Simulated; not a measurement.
# C3H8OSi: a spread of methods and bases, part 2 of 2

Gaussian basis; the settings change from run to run. Earlier steps stand in the parts before.

## 8. revPBE/x2c-TZVPPall

Set apart from the defaults: charge +1, multiplicity 2, atoms shaken by 0.03 Å, D4 dispersion.

Input file in.yaml:

```yaml
crystal:
  periodic: [false, false, false]
  atoms:
    - {symbol: C, position_ang: [-1.609096, 0.877968, 0.894391]}
    - {symbol: C, position_ang: [-0.066812, 0.694609, 0.747150]}
    - {symbol: Si, position_ang: [0.423709, -0.838611, -0.144278]}
    - {symbol: C, position_ang: [1.721215, -0.942168, -1.447563]}
    - {symbol: O, position_ang: [0.352704, -0.843924, -1.874442]}
    - {symbol: H, position_ang: [-1.836173, 1.735123, 1.396559]}
    - {symbol: H, position_ang: [-2.005955, 0.001522, 1.477394]}
    - {symbol: H, position_ang: [-2.063765, 0.943049, -0.085309]}
    - {symbol: H, position_ang: [0.315442, 1.533368, 0.233100]}
    - {symbol: H, position_ang: [0.401952, 0.722887, 1.701035]}
    - {symbol: H, position_ang: [0.027963, -2.110137, 0.553071]}
    - {symbol: H, position_ang: [2.180294, -1.815877, -1.721490]}
    - {symbol: H, position_ang: [2.236968, -0.049551, -1.761701]}
basis:
  gaussian: {orbitals: x2c-TZVPPall}
total_charge: 1
magnetization: {spin_polarized: true, initial_magnetization: 1}
hamiltonian: {xc: {name: revPBE}, dispersion: d4}
output: {forces: true}
```

Started as:

```console
> dft run in.yaml --threads 4 --pin off --events-out ev --progress --plain --max-ram 10444MiB
```

Log, shortened:

```text
Functional definition: revPBE
  name "revPBE"
  cite "Zhang & Yang, Phys. Rev. Lett. 80, 890 (1998) doi:10.1103/PhysRevLett.80.890"
  cite "Perdew, Burke & Ernzerhof, Phys. Rev. Lett. 77, 3865 (1996) doi:10.1103/PhysRevLett.77.3865"
[...]
1465 factors; their error is unknown
[...]
mean field -13174.87384848 eV, -484.1676836815 hartree, gradient 8.9e-6 eV, S^2 0.752482; 6 other end points of the search recorded, 0 dependent functions left out
[...]
reference -13174.87390133 eV, -484.1676856238 hartree; 24, 23 occupied and 254, 255 virtual orbitals, 1465 factors
Total energy: -13175.55873529 eV, -484.1928528074 hartree
Relativity: scalar
Atom 0 at    -1.609096     0.877968     0.894391 Å, force     0.507551    -3.911737    -0.902425 eV/Å
Atom 1 at    -0.066812     0.694609     0.747150 Å, force    -0.444570    -0.206432    -0.486681 eV/Å
[...]
Atom 3 at     1.721215    -0.942168    -1.447563 Å, force    -0.769250     2.343050    -3.633704 eV/Å
Atom 4 at     0.352704    -0.843924    -1.874442 Å, force     0.988364    -0.435467     1.616860 eV/Å
Atom 5 at    -1.836173     1.735123     1.396559 Å, force    -0.333949     2.683676     1.692180 eV/Å
Atom 6 at    -2.005955     0.001522     1.477394 Å, force    -0.085721     0.690469    -0.537656 eV/Å
Atom 7 at    -2.063765     0.943049    -0.085309 Å, force    -0.391412    -0.181548    -0.387359 eV/Å
Atom 8 at     0.315442     1.533368     0.233100 Å, force     0.705839     1.283467    -0.919475 eV/Å
Atom 9 at     0.401952     0.722887     1.701035 Å, force     0.568157    -0.204512     1.298510 eV/Å
Atom 10 at     0.027963    -2.110137     0.553071 Å, force     0.332042     0.060086    -0.392596 eV/Å
Atom 11 at     2.180294    -1.815877    -1.721490 Å, force     1.336203    -2.834933    -0.004546 eV/Å
Atom 12 at     2.236968    -0.049551    -1.761701 Å, force     0.743180     0.749894     0.593148 eV/Å
Dipole moment:     0.518282    -0.118914     0.108819 e Å
```

Run time: 10 s. Hardware: 4 threads of Arm Neoverse V1, shared host; peak memory 0.59 GiB.

Largest force 4.392 eV/Å, ⟨S²⟩ 0.752.

## 9. r2SCAN50/def2-mTZVP

This run has D3(BJ) dispersion.

Input file in.yaml:

```yaml
crystal:
  periodic: [false, false, false]
  atoms:
    - {symbol: C, position_ang: [-1.588181, 0.850530, 0.886170]}
    - {symbol: C, position_ang: [-0.072093, 0.718328, 0.735691]}
    - {symbol: Si, position_ang: [0.435092, -0.834670, -0.148712]}
    - {symbol: C, position_ang: [1.707925, -0.910221, -1.427041]}
    - {symbol: O, position_ang: [0.281183, -0.872361, -1.804713]}
    - {symbol: H, position_ang: [-1.854387, 1.760919, 1.428244]}
    - {symbol: H, position_ang: [-2.012246, 0.006332, 1.436328]}
    - {symbol: H, position_ang: [-2.081144, 0.889479, -0.087846]}
    - {symbol: H, position_ang: [0.339507, 1.567949, 0.182326]}
    - {symbol: H, position_ang: [0.410761, 0.724028, 1.719863]}
    - {symbol: H, position_ang: [0.007731, -2.068395, 0.556412]}
    - {symbol: H, position_ang: [2.194320, -1.841826, -1.710000]}
    - {symbol: H, position_ang: [2.251934, -0.024795, -1.752024]}
basis:
  gaussian: {orbitals: def2-mTZVP}
hamiltonian: {xc: {name: r2SCAN50}, dispersion: d3bj}
output: {forces: true}
```

Same command.

Log, shortened:

```text
Warning: the engine holds no damping parameters fitted to this dispersion correction and functional, so the run takes those fitted to r2scan50 beside the three-body term, which d3bj leaves out (hamiltonian.dispersion, under Limitations)
Functional definition: r2SCAN50
  name "r2SCAN50"
  cite "Bursch, Neugebauer, Ehlert & Grimme, J. Chem. Phys. 156, 134105 (2022) doi:10.1063/5.0086040"
  cite "Furness, Kaplan, Ning, Perdew & Sun, J. Phys. Chem. Lett. 11, 8208 (2020) doi:10.1021/acs.jpclett.0c02405"
  cite "Furness, Kaplan, Ning, Perdew & Sun, J. Phys. Chem. Lett. 11, 9248 (2020) doi:10.1021/acs.jpclett.0c03077"
  parent r2scan
[...]
1212 factors; integrals over basis functions are off by at most 1.0e-3 eV
[...]
mean field -13162.40877307 eV, -483.7096006092 hartree, gradient 4.9e-5 eV, S^2 0.000000; 0 other end points of the search recorded, 0 dependent functions left out
[...]
reference -13162.40878104 eV, -483.7096009023 hartree; 24, 24 occupied and 103, 103 virtual orbitals, 1212 factors
[...]
Atom 2 at     0.435092    -0.834670    -0.148712 Å, force    -0.098480    -0.086185    -0.335745 eV/Å
Atom 3 at     1.707925    -0.910221    -1.427041 Å, force    -0.140160     0.000397    -0.095729 eV/Å
Atom 4 at     0.281183    -0.872361    -1.804713 Å, force     0.453479     0.007098     0.473284 eV/Å
Atom 5 at    -1.854387     1.760919     1.428244 Å, force     0.085433    -0.269969    -0.164194 eV/Å
Atom 6 at    -2.012246     0.006332     1.436328 Å, force     0.122653     0.247231    -0.151672 eV/Å
Atom 7 at    -2.081144     0.889479    -0.087846 Å, force     0.146917    -0.004763     0.283991 eV/Å
Atom 8 at     0.339507     1.567949     0.182326 Å, force    -0.142287    -0.214532     0.174843 eV/Å
Atom 9 at     0.410761     0.724028     1.719863 Å, force    -0.165409     0.044107    -0.264501 eV/Å
Atom 10 at     0.007731    -2.068395     0.556412 Å, force     0.074221     0.181871    -0.103963 eV/Å
Atom 11 at     2.194320    -1.841826    -1.710000 Å, force    -0.176399     0.298400     0.059464 eV/Å
Atom 12 at     2.251934    -0.024795    -1.752024 Å, force    -0.198902    -0.279179     0.070943 eV/Å
Dipole moment:     0.100028     0.177723     0.481549 e Å
```

It took 3.2 s on 4 threads of Arm Neoverse V1, shared host.

Largest force 0.656 eV/Å, dipole 2.51 D.

## 10. r2SCAN50/STO-3G

Options: relativity set to none.

Edit in.yaml of step 9 so:

```diff
@@ -17,4 +17,4 @@
 basis:
-  gaussian: {orbitals: def2-mTZVP}
-hamiltonian: {xc: {name: r2SCAN50}, dispersion: d3bj}
+  gaussian: {orbitals: STO-3G}
+hamiltonian: {xc: {name: r2SCAN50}, pseudopotentials: {relativity: none}}
 output: {forces: true}
```

The command is unchanged.

Log, shortened:

```text
Functional definition: r2SCAN50
  name "r2SCAN50"
  cite "Bursch, Neugebauer, Ehlert & Grimme, J. Chem. Phys. 156, 134105 (2022) doi:10.1063/5.0086040"
  cite "Furness, Kaplan, Ning, Perdew & Sun, J. Phys. Chem. Lett. 11, 8208 (2020) doi:10.1021/acs.jpclett.0c02405"
  cite "Furness, Kaplan, Ning, Perdew & Sun, J. Phys. Chem. Lett. 11, 9248 (2020) doi:10.1021/acs.jpclett.0c03077"
  parent r2scan
[...]
498 factors; integrals over basis functions are off by at most 2.8e-5 eV
[...]
mean field -13004.18826589 eV, -477.8951042161 hartree, gradient 1.6e-5 eV, S^2 0.000000; 0 other end points of the search recorded, 0 dependent functions left out
[...]
reference -13004.18826979 eV, -477.8951043595 hartree; 24, 24 occupied and 13, 13 virtual orbitals, 498 factors
Total energy: -13004.18826979 eV, -477.8951043595 hartree
[...]
Atom 3 at     1.707925    -0.910221    -1.427041 Å, force    -1.046018     0.119428     0.365763 eV/Å
Atom 4 at     0.281183    -0.872361    -1.804713 Å, force    -0.120233    -0.029626    -1.673979 eV/Å
Atom 5 at    -1.854387     1.760919     1.428244 Å, force     0.084902    -0.116378    -0.083035 eV/Å
Atom 6 at    -2.012246     0.006332     1.436328 Å, force     0.141995     0.128406    -0.091449 eV/Å
Atom 7 at    -2.081144     0.889479    -0.087846 Å, force     0.117545     0.000693     0.131698 eV/Å
Atom 8 at     0.339507     1.567949     0.182326 Å, force    -0.276500    -0.102079     0.205643 eV/Å
Atom 9 at     0.410761     0.724028     1.719863 Å, force    -0.282535     0.083282    -0.251695 eV/Å
Atom 10 at     0.007731    -2.068395     0.556412 Å, force     0.482621     1.082413    -0.621106 eV/Å
Atom 11 at     2.194320    -1.841826    -1.710000 Å, force     0.227848     0.004614     0.093259 eV/Å
Atom 12 at     2.251934    -0.024795    -1.752024 Å, force     0.216692    -0.033498     0.074534 eV/Å
Dipole moment:     0.063859     0.072182     0.418517 e Å
```

It took 1.2 s on 4 threads of Arm Neoverse V1, shared host.

Largest force 2.157 eV/Å, dipole 2.06 D.

## 11. The runs in one table

```csv
level,charge,multiplicity,geometry,functions,energy (eV),time
rPW86-PBE/def2-TZVP,0,1,relaxed,209,-13187.978,8.5 s
B97/def2-TZVPD,0,1,shaken,266,-13165.160,7 s
HF/ANO-RCC-VTZP,0,3,shaken,266,-13133.276,5.3 min
SPW92/def2-SVP,0,3,relaxed,114,-13076.593,4.2 s
SVWN5/6-31++G**,0,1,shaken,147,-13079.420,1.2 s
PBE-QIDH/def2-TZVPD,0,3,"shaken, point charge",266,-13144.867,14 s
revPBE/x2c-TZVPPall,1,2,shaken,278,-13175.559,10 s
r2SCAN50/def2-mTZVP,0,1,relaxed,127,-13162.502,3.2 s
r2SCAN50/STO-3G,0,1,relaxed,37,-13004.188,1.2 s
```

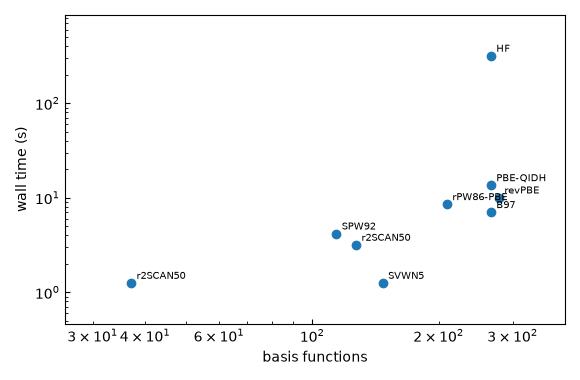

Wall time against the number of basis functions (shared host).

## 12. Outcome

What follows sums up all 2 parts.

| quantity | value |
| --- | --- |
| runs | 9 |
| quickest | SVWN5/6-31++G**, 1.2 s |
| slowest | HF/ANO-RCC-VTZP, 5.3 min |
| spread of total energies, same state and geometry | 183.8 eV |
| dipole, same state and geometry | 2.06 to 2.51 D |

In words: HF/ANO-RCC-VTZP took 253 times as long as SVWN5/6-31++G**. The jobs differ in tasks and options as well as level. The totals spread over 184 eV; they can't be compared across methods or bases. At the PBE0-D4/def2-TZVP geometry and in the same state, the sound runs without point charges leave forces up to 2.16 eV/Å (r2SCAN50/STO-3G), against 15.4 eV/Å where the atoms were moved. At that geometry and state the dipole changes by 22 % between the lowest and highest value.
